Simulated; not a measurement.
# Single-point calculation, with input and output: CH3LiZn

CH3LiZn, computed with RKS wB97M-V/def2-TZVPP.

The geometry comes from this level: PBE0-D4/def2-TZVP.

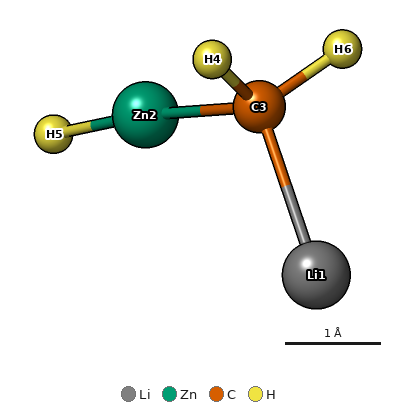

*The structure (ball-and-stick view, seen at a tilt; atoms are numbered from 1 in the order of the input). Sticks mark near contacts.*

Bond lengths as drawn: C–H 1.10 Å, C–Li 1.95 Å, C–Zn 1.90 Å and H–Zn 1.56 Å.

## Input file
```yaml
crystal:
  periodic: [false, false, false]
  atoms:
    - {symbol: Li, position_ang: [-0.584586, -1.950659, 0.428065]}
    - {symbol: Zn, position_ang: [-0.528912, 1.151213, -0.344295]}
    - {symbol: C, position_ang: [0.514994, -0.361765, 0.144397]}
    - {symbol: H, position_ang: [1.072258, -0.139716, 1.066340]}
    - {symbol: H, position_ang: [-1.492692, 2.311054, -0.736016]}
    - {symbol: H, position_ang: [1.251255, -0.569292, -0.645971]}
basis:
  gaussian: {orbitals: def2-TZVPP}
hamiltonian: {xc: {name: wB97M-V}}
```

Run on 2 threads of AMD EPYC, 31 GiB of memory available, shared host.

Launch command:
```bash
dft run in.yaml --threads 2 --pin off --events-out ev --progress --plain --max-ram 4352MiB
```

## The program's output
```
Functional definition: wB97M-V
  name "wB97M-V"
  cite "Mardirossian & Head-Gordon, J. Chem. Phys. 144, 214110 (2016) doi:10.1063/1.4952647"
  cite "Becke, J. Chem. Phys. 107, 8554 (1997) doi:10.1063/1.475007"
  cite "Vydrov & Van Voorhis, J. Chem. Phys. 133, 244103 (2010) doi:10.1063/1.3521275"
  # Of w^i u^j: cxij and so on, Table III.
  parameter omega = 0.3/bohr
  parameter cx = 0.15
  parameter cx01 = 1.007
  parameter cx10 = 0.259
  parameter css00 = 0.443
  parameter css04 = -1.437
  parameter css10 = -4.535
  parameter css20 = -3.390
  parameter css43 = 4.278
  parameter cos00 = 1.000
  parameter cos10 = 1.358
  parameter cos20 = 2.924
  parameter cos21 = -8.812
  parameter cos60 = -1.390
  parameter cos61 = 9.142
  parameter b = 6.0
  parameter c = 0.01
  gx(w, u) = 1 - cx + cx01*u + cx10*w
  gss(w, u) = css00 + css04*u^4 + css10*w + css20*w^2 + css43*w^4*u^3
  gos(w, u) = cos00 + cos10*w + (cos20 + cos21*u)*w^2 + (cos60 + cos61*u)*w^6
  exchange = spin_sum(e_x_unif_sr(omega)*gx(b97_w, b97_u_x)) + cx*exact_x_sr(omega) + exact_x_lr(omega)
  correlation = spin_sum(e_c_pw_mod_same_spin*gss(b97_w, b97_u_same))
      + integral(e_c_pw_mod_opposite_spin*gos(b97_w_opposite, b97_u_opposite)) + vv10(b, c)
1038 factors; their error is unknown
232 factors; integrals over basis functions are off by at most 2.5e-5 eV
mean field evaluation 1: about -49697.8557 eV, gradient 6.3e1 eV
mean field evaluation 2: about -49692.5888 eV, gradient 8.1e1 eV
mean field evaluation 4: about -49705.8940 eV, gradient 6.5e0 eV
mean field evaluation 8: about -49705.9616 eV, gradient 6.8e-2 eV
mean field evaluation 16: about -49706.0041 eV, gradient 7.9e-5 eV
mean field -49706.00414109 eV, -1826.6619602454 hartree, gradient 7.9e-5 eV, S^2 0.000000; 0 other end points of the search recorded, 0 dependent functions left out
reference -49706.00421012 eV, -1826.6619627820 hartree; 21, 21 occupied and 135, 135 virtual orbitals, 1038 factors
Total energy: -49706.00421012 eV, -1826.6619627820 hartree
```

## Key numbers

| quantity | value |
| --- | --- |
| outcome | converged |
| total energy | −49706.0042 eV |
| SCF solution under orbital rotations | stable |
| wall time | 6.5 s (CPU time 12 s) |
| peak memory | 0.42 GiB |
